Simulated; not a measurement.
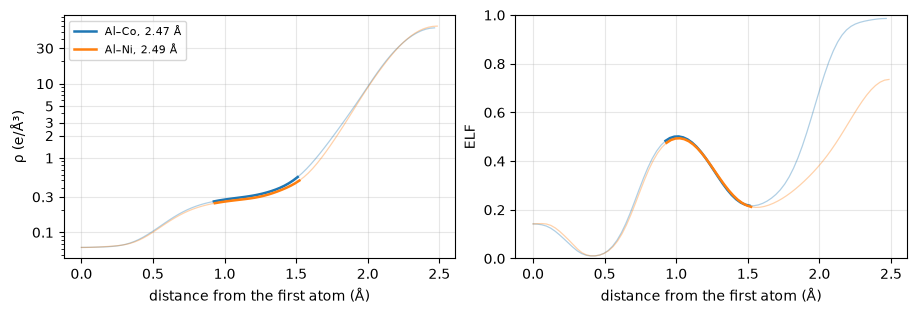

Al6Co5Ni. Valence pseudo-density and ELF along straight lines between neighbouring atoms. Thin, pale parts lie inside the atomic spheres.

Space group P4/mmm; a structure generated by program, which may or may not match a known phase; spin-polarised.

The calculation used DFT PBE, scalar-relativistic, plane waves, PAW.

In a PAW calculation such maps are meaningful between the atoms, not at the nuclei.

Input file:

```
crystal:
  lattice:
    - [4.0329395844, 0.0, 0.0]
    - [0.0, 4.0329395844, 0.0]
    - [0.0, 0.0, 8.635591934]
  atoms:
    - { symbol: Al, position: [0.0, 0.5, 0.8316596259] }
    - { symbol: Al, position: [0.0, 0.5, 0.1683403741] }
    - { symbol: Al, position: [0.0, 0.5, 0.5] }
    - { symbol: Al, position: [0.5, 0.0, 0.8316596259] }
    - { symbol: Al, position: [0.5, 0.0, 0.1683403741] }
    - { symbol: Al, position: [0.5, 0.0, 0.5] }
    - { symbol: Co, position: [0.0, 0.0, 0.6671078533], spin: -0.2 }
    - { symbol: Co, position: [0.0, 0.0, 0.0], spin: -0.43 }
    - { symbol: Co, position: [0.0, 0.0, 0.3328921467], spin: -0.2 }
    - { symbol: Co, position: [0.5, 0.5, 0.6660653678] }
    - { symbol: Co, position: [0.5, 0.5, 0.3339346322] }
    - { symbol: Ni, position: [0.5, 0.5, 0.0], spin: -0.12 }
basis:
  ecutwfc: 420
kpoints:
  mp_grid: { grid: [10, 10, 6] }
  band_path:
    path:
      - [[0.0, 0.0, 0.0], [0.0, 0.5, 0.0], [0.5, 0.5, 0.0], [0.0, 0.0, 0.0], [0.0, 0.0, 0.5], [0.0, 0.5, 0.5], [0.5, 0.5, 0.5], [0.0, 0.0, 0.5]]
      - [[0.0, 0.5, 0.0], [0.0, 0.5, 0.5]]
      - [[0.5, 0.5, 0.0], [0.5, 0.5, 0.5]]
    npoints: 10
hamiltonian:
  xc: pbe
scf:
  occupations: { method: gaussian, width: 0.1 }
  n_extra_bands: 30
output:
  forces: true
  stress: true
  eigenvalues: true
  populations: true
  dos: { projected: true, de: 0.02, nscf_kmesh: { grid: [12, 12, 8] } }
  bader: false
  write_density: true
  write_potential: true
  elf: true
  volumetric_format: npy
magnetization:
  spin_polarized: true
checkpoint:
  read: start.run
  write: ck
  compress: false
  write_wavefunctions: false
  write_every: 100000
```

Command:

```sh
dft run input.yaml --threads 4 --pin off --max-ram 8192MiB --backend cpu --events-out ev --progress --plain --runs-dir out
```

Below, planes, directions and counts refer to the conventional cell (a = 4.03 Å, b = 4.03 Å, c = 8.64 Å, α = 90.00°, β = 90.00°, γ = 90.00°).

What can be read from the curves?

Answer. Al–Co (2.47 Å): ρ at the midpoint is about 0.32 e/Å³; the ELF is about 0.40 at the midpoint.
Al–Ni (2.49 Å): the density is about 0.3 e/Å³ at the midpoint; the ELF is about 0.40 at the midpoint.

The run behind this (12 atoms in its input, 3 SCF iterations) took 3.4 min (wall time) on 4 threads of Intel Xeon at 2.5 GHz (Skylake/Cascade Lake), with a peak memory of 1.8 GiB. The host was shared with other jobs. The program was a development build.
